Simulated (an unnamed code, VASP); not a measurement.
# PIr2 in two plane-wave programs

Wanted: the spread between two codes on one cell, functional and k mesh. The cell is taken from a series of VASP runs on this material, whose earlier steps may have relaxed, scaled or displaced it; both programs get it as it stands. Valence electrons are named where the data sets of a main pair hold unlike numbers.

Program: the unnamed code. Level of theory: plane waves, with VASP 6.6.1 beside it; band structure at r2SCAN with rVV10. Results are calculated unless marked as measured.

## 1. Set-up

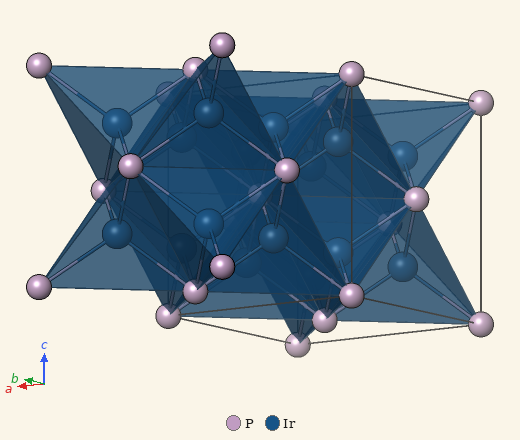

The cell as given, from a free direction (phosphorus pink, iridium blue). 1×2×1 cells are drawn. This picture shows the conventional cell, with its axes. Some periodic images of atoms are drawn too.

## 2. VASP: band structure, r2SCAN with rVV10

With cell and atoms fixed, the geometry can't cause a difference; cores, projectors, grids and the points listed under the comparison can.

Lines of VASP's logs that name or quote its potential files are left out.

The input, INCAR:

```
SYSTEM = PIr2
PREC = Accurate
ENCUT = 400
EDIFF = 1E-06
NELM = 100
ISMEAR = 0
SIGMA = 0.05
LREAL = .FALSE.
ALGO = Normal
METAGGA = R2SCAN
LUSE_VDW = .TRUE.
IVDW_NL = 2
BPARAM = 11.95
CPARAM = 0.0093
LASPH = .TRUE.
NBANDS = 24
LORBIT = 11
LWAVE = .FALSE.
LCHARG = .FALSE.
KPAR = 2
```

The input, POSCAR:

```
PIr2
1.0
    0.0000000000      2.7742065316      2.7742065316
    2.7742065316      0.0000000000      2.7742065316
    2.7742065316      2.7742065316      0.0000000000
P Ir
1 2
Direct
    0.0000000000      0.0000000000      0.0000000000
    0.2500000000      0.2500000000      0.2500000000
    0.7500000000      0.7500000000      0.7500000000
```

The input, KPOINTS:

```
Automatic mesh
0
Gamma
7 7 7
0 0 0
```

The input, KPOINTS_OPT:

```
Line mode
16
Line-mode
Reciprocal
  0.00000000   0.00000000   0.00000000 GAMMA
  0.50000000   0.00000000   0.50000000 X

  0.50000000   0.00000000   0.50000000 X
  0.50000000   0.25000000   0.75000000 W

  0.50000000   0.25000000   0.75000000 W
  0.37500000   0.37500000   0.75000000 K

  0.37500000   0.37500000   0.75000000 K
  0.00000000   0.00000000   0.00000000 GAMMA

  0.00000000   0.00000000   0.00000000 GAMMA
  0.50000000   0.50000000   0.50000000 L

  0.50000000   0.50000000   0.50000000 L
  0.62500000   0.25000000   0.62500000 U

  0.62500000   0.25000000   0.62500000 U
  0.50000000   0.25000000   0.75000000 W

  0.50000000   0.25000000   0.75000000 W
  0.50000000   0.50000000   0.50000000 L

  0.50000000   0.50000000   0.50000000 L
  0.37500000   0.37500000   0.75000000 K

  0.62500000   0.25000000   0.62500000 U
  0.50000000   0.00000000   0.50000000 X
```

PAW data sets: P and Ir (PBE family, release 64).

Started as:

```bash
mpirun -np 2 vasp_std
```

Numbers of over 12 decimals in the logs are rounded to 6 here.

The program printed:

```text
[banner, memory and clock lines left out]
running    2 mpi-ranks, on    1 nodes
 distrk:  each k-point on    1 cores,    2 groups
 distr:  one band on    1 cores,    1 groups

 POSCAR found type information on POSCAR P Ir
 POSCAR found :  2 types and       3 ions
|                                                                             |
|               ----> ADVICE to this user running VASP <----                  |
|                                                                             |
|     You have switched on vdW-DFT.                                           |
|     This routine was written and supplied by Jiri Klimes. We recommend      |
|     that you carefully read and cite the following publications:            |
|       J. Klimes, D.R. Bowler, A. Michelides                                 |
|          J. Phys.: Cond Matt. 22 022201 (2010)                              |
|       J. Klimes, D.R. Bowler, A. Michelides                                 |
|          Phys. Rev. B. 83, 195131 (2011)                                    |
|     and references therein.                                                 |
|                                                                             |

|                                                                             |
|               ----> ADVICE to this user running VASP <----                  |
|                                                                             |
|     You enforced a specific xc type in the INCAR file but a different       |
|     [... a line on the potential file left out ...]
|     I HOPE YOU KNOW WHAT YOU ARE DOING!                                     |
|                                                                             |

 LDA part: xc-table for (None), standard interpolation
 POSCAR, INCAR and KPOINTS ok, starting setup
 FFT: planning ... GRIDC
 FFT: planning ... GRID_SOFT
 FFT: planning ... GRID
 WAVECAR not read
 entering main loop
       N       E                     dE             d eps       ncg     rms          rms(c)
Total rVV10 correction in eV:      0.3739198    30.3482851
Total rVV10 correction in eV:      0.3739198    30.3482851
DAV:   1     0.629858834825E+02    0.62986E+02   -0.88101E+03   960   0.749E+02
DAV:   2    -0.113689606519E+03   -0.17668E+03   -0.15901E+03   992   0.239E+02
DAV:   3    -0.120278845693E+03   -0.65892E+01   -0.65163E+01  1216   0.526E+01
DAV:   4    -0.120376502369E+03   -0.97657E-01   -0.97609E-01  1088   0.618E+00
DAV:   5    -0.120379061709E+03   -0.25593E-02   -0.25593E-02  1240   0.101E+00    0.253E+01
Total rVV10 correction in eV:      0.3512018    30.3482853
Total rVV10 correction in eV:      0.3512018    30.3482853
DAV:   6    -0.114842710549E+03    0.55364E+01   -0.29396E+00  1280   0.180E+01    0.958E+00
Total rVV10 correction in eV:      0.3509150    30.3482853
Total rVV10 correction in eV:      0.3509150    30.3482853
DAV:   7    -0.114800695078E+03    0.42015E-01   -0.17017E-01  1200   0.382E+00    0.570E+00
Total rVV10 correction in eV:      0.3479743    30.3482853
Total rVV10 correction in eV:      0.3479743    30.3482853
DAV:   8    -0.114784215856E+03    0.16479E-01   -0.23273E-02  1024   0.104E+00    0.521E-01
Total rVV10 correction in eV:      0.3477912    30.3482853
Total rVV10 correction in eV:      0.3477912    30.3482853
DAV:   9    -0.114783814555E+03    0.40130E-03   -0.14918E-03  1432   0.358E-01    0.319E-01
Total rVV10 correction in eV:      0.3477255    30.3482853
Total rVV10 correction in eV:      0.3477255    30.3482853
DAV:  10    -0.114783968727E+03   -0.15417E-03   -0.30335E-04  1080   0.126E-01    0.118E-01
Total rVV10 correction in eV:      0.3477674    30.3482853
Total rVV10 correction in eV:      0.3477674    30.3482853
DAV:  11    -0.114783953683E+03    0.15044E-04   -0.13855E-05  1264   0.266E-02    0.130E-02
Total rVV10 correction in eV:      0.3477785    30.3482853
Total rVV10 correction in eV:      0.3477785    30.3482853
DAV:  12    -0.114783950991E+03    0.26922E-05   -0.53938E-07   736   0.585E-03    0.426E-03
Total rVV10 correction in eV:      0.3477775    30.3482853
Total rVV10 correction in eV:      0.3477775    30.3482853
DAV:  13    -0.114783950973E+03    0.17357E-07   -0.79532E-08   664   0.242E-03
Total rVV10 correction in eV:      0.3477771    30.3482853
Total rVV10 correction in eV:      0.3477771    30.3482853
Total rVV10 correction in eV:      0.3477780    30.3482853
Total rVV10 correction in eV:      0.3477780    30.3482853
   1 F= -.11478395E+03 E0= -.11478265E+03  d E =-.259995E-02
 Start KPOINTS_OPT (optional k-point list driver)
k-point batch [1-20\160]
       N       E                     dE             ncg
DAV:   1     0.578534970092E+04   -0.35281E+04      960
DAV:   2     0.234101443760E+04   -0.34443E+04     1048
DAV:   3     0.222102427595E+04   -0.11999E+03     1200
DAV:   4     0.221922348906E+04   -0.18008E+01     1096
DAV:   5     0.221917051099E+04   -0.52978E-01     1192
DAV:   6     0.221916846251E+04   -0.20485E-02     1144
DAV:   7     0.221916838408E+04   -0.78425E-04     1208
DAV:   8     0.221916838081E+04   -0.32686E-05     1008
DAV:   9     0.221916838057E+04   -0.24093E-06      824
[...]
k-point batch [141-160\160]
       N       E                     dE             ncg
DAV:   1     0.558355736479E+04   -0.90490E+04      960
DAV:   2     0.222998035313E+04   -0.33536E+04     1032
DAV:   3     0.211453339705E+04   -0.11545E+03     1232
DAV:   4     0.211276493452E+04   -0.17685E+01     1104
DAV:   5     0.211271323965E+04   -0.51695E-01     1248
DAV:   6     0.211271127441E+04   -0.19652E-02     1112
DAV:   7     0.211271119265E+04   -0.81751E-04     1264
DAV:   8     0.211271118941E+04   -0.32404E-05      976
DAV:   9     0.211271118913E+04   -0.28869E-06      784
```

From OUTCAR (step 2):

```text
ion  position               nearest neighbor table
   1  0.000  0.000  0.000-   3 2.40   3 2.40   3 2.40   2 2.40   2 2.40   2 2.40   3 2.40   2 2.40

  LATTYP: Found a face centered cubic cell.
 ALAT       =     5.5484130632

 Subroutine GETGRP returns: Found 48 space group operations
 (whereof 48 operations were pure point group operations)

The static configuration has the point symmetry O_h .

 Found     20 irreducible k-points:

   k-points           NKPTS =     20   k-points in BZ     NKDIM =     20   number of bands    NBANDS=     24

   dimension x,y,z NGX =    28 NGY =   28 NGZ =   28
   dimension x,y,z NGXF=    56 NGYF=   56 NGZF=   56

   ENCUT  =  400.0 eV  29.40 Ry    5.42 a.u.   6.40  6.40  6.40*2*pi/ulx,y,z

   NELECT =      23.0000    total number of electrons

 k-points in reciprocal lattice and weights: Automatic mesh
   0.00000000  0.00000000  0.00000000       0.003
   0.14285714  0.00000000  0.00000000       0.023
   0.28571429  0.00000000  0.00000000       0.023
   0.42857143  0.00000000  0.00000000       0.023
   0.14285714  0.14285714  0.00000000       0.017
   0.28571429  0.14285714  0.00000000       0.070
   0.42857143  0.14285714  0.00000000       0.070
  -0.42857143  0.14285714  0.00000000       0.070
  -0.28571429  0.14285714  0.00000000       0.070
[...]
-0.42857143  0.42857143  0.14285714       0.070
  -0.28571429  0.42857143  0.14285714       0.070

 average (electrostatic) potential at core
       1 -83.2395       2 -53.6742       3 -53.6742

 E-fermi :   9.5027

 k-point     1 :       0.0000    0.0000    0.0000
  band No.  band energies     occupation
    ...
      5       3.5902      2.00000
      6       3.5902      2.00000
      7       9.0448      2.00000
      8       9.0448      2.00000
      9       9.0448      2.00000
     10      10.5000      0.00000
     11      11.4098      0.00000
     12      11.4098      0.00000
     13      14.3280      0.00000
     14      14.3280      0.00000
    ...

 k-point     2 :       0.1429    0.0000    0.0000
  band No.  band energies     occupation
    ...
      5       3.8269      2.00000
      6       3.8269      2.00000
      7       8.5164      2.00000
      8       8.6929      2.00000
      9       8.6929      2.00000
     10      10.4466      0.00000
     11      10.4466      0.00000
     12      11.1151      0.00000
     13      12.4438      0.00000
     14      14.1683      0.00000
    ...

 k-point     3 :       0.2857    0.0000    0.0000
  band No.  band energies     occupation
    ...
      8       7.7752      2.00000
      9       7.7752      2.00000
     10       8.8622      2.00000
     11       8.8622      2.00000
     12       9.4654      1.70876
     13      12.6015      0.00000
     14      14.1891      0.00000
     15      14.1891      0.00000
     16      16.3233      0.00000
     17      17.5859      0.00000
    ...

  Total       -0.0006238     -0.0006238     -0.0006238     -0.0000000     -0.0000000      0.0000000
  in kB       -0.0234049     -0.0234049     -0.0234049     -0.0000000     -0.0000000      0.0000000
  external PRESSURE =      -0.0234049 kB  Pullay stress =       0.0000000 kB

  energy-cutoff  :      400.00
  volume of cell :       42.70
      direct lattice vectors                 reciprocal lattice vectors
     0.000000000  2.774206532  2.774206532    -0.180231715  0.180231715  0.180231715
     2.774206532  0.000000000  2.774206532     0.180231715 -0.180231715  0.180231715
     2.774206532  2.774206532  0.000000000     0.180231715  0.180231715 -0.180231715

 POSITION                                       TOTAL-FORCE (eV/Angst)
 -----------------------------------------------------------------------------------
      0.00000      0.00000      0.00000        -0.000000     -0.000000     -0.000000
      1.38710      1.38710      1.38710         0.000000      0.000000      0.000000
      4.16131      4.16131      4.16131        -0.000000     -0.000000     -0.000000
 -----------------------------------------------------------------------------------
    total drift:                                0.000000      0.000000      0.000000

  FREE ENERGIE OF THE ION-ELECTRON SYSTEM (eV)
  ---------------------------------------------------
  free  energy   TOTEN  =      -114.7839509732 eV

  energy  without entropy=     -114.7813510240  energy(sigma->0) =     -114.78265100

 total charge
# of ion       s       p       d       tot
------------------------------------------
    1        0.941   1.396   0.000   2.338
    2        0.633   0.708   7.250   8.591
    3        0.633   0.708   7.250   8.591
--------------------------------------------------
tot          2.207   2.813  14.500  19.520

[... 3 further parts left out ...]
```

This run has no spin polarisation. Its electron count is odd, so without a moment it is a metal by construction. The k-mesh is coarse for a metal. Spin-orbit coupling is off here; with elements this heavy it splits and shifts levels by tenths of an eV or more. The PAW data sets were made with PBE, which is usual practice but a small mismatch for other functionals.

(Continued in part 2 of 2.)

[Lines on the potential files, build, host, timing and source positions are cut from VASP's logs without a mark.]

[Logs are printed without paths, hosts, clocks, repeated set-up lines and the standing remarks that a program may print on its own settings, such as how far it seeks lower states.]

[Hosts, paths, dates, database ids (printed as entryN), source tags and the programs' standing remarks are cut or masked in the printed files.]
